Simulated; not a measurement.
# Al₂O₃: Seebeck coefficient of electrons by PBEsol and r²SCAN

Al₂O₃ (space group P3̄m1, No. 164), a = 2.988 Å and c = 8.024 Å. The same cell, computed in the unnamed code with PBEsol and r²SCAN; rigid bands, constant relaxation time.

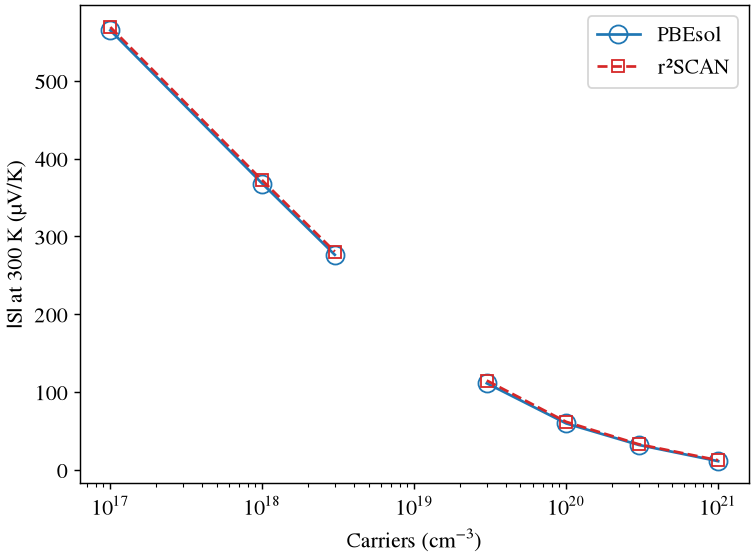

| functional | gap (eV) | |S| at 10²⁰ cm⁻³ (µV/K) |
| --- | --- | --- |
| PBEsol | 2.40 | 60 |
| r²SCAN | 3.13 | 62 |

The gap ranges from 2.40 to 3.13 eV, but |S| of electrons at 10²⁰ cm⁻³ differs by only 2 µV/K: with one kind of carrier S depends on the shape of its own band edge, not on the gap. Points that the mesh of k-points doesn't resolve are missing. This is not the usual form of Al₂O₃, which has the space group R3̄c.

Measured cost of this study's runs, whether or not they are used above (unnamed code, Al2O3, 5 atoms, k-mesh 9×9×4, cutoff 600 eV), all on 4 threads of Intel Xeon Platinum 8488C (Sapphire Rapids), shared host:

| run | level | dense mesh | runs | wall time |
| --- | --- | --- | --- | --- |
| SCF | PBEsol | – | 1 | 1.9 s |
| cell relaxation | PBEsol | – | 2 | 5.2 to 6.4 s each |
| SCF, dense-mesh levels and bands, from a saved state | PBEsol | 18×18×6 | 1 | 3.3 s |
| SCF and states at listed k-points, from a saved state | PBEsol | – | 1 | 1.9 s |
| SCF | r2SCAN | – | 1 | 2 s |
| SCF, dense-mesh levels and bands, from a saved state | r2SCAN | 18×18×6 | 1 | 5 s |
| SCF and states at listed k-points, from a saved state | r2SCAN | – | 1 | 3 s |

Each time is that of one step. Some steps read the files of earlier runs, which need not all be listed here.
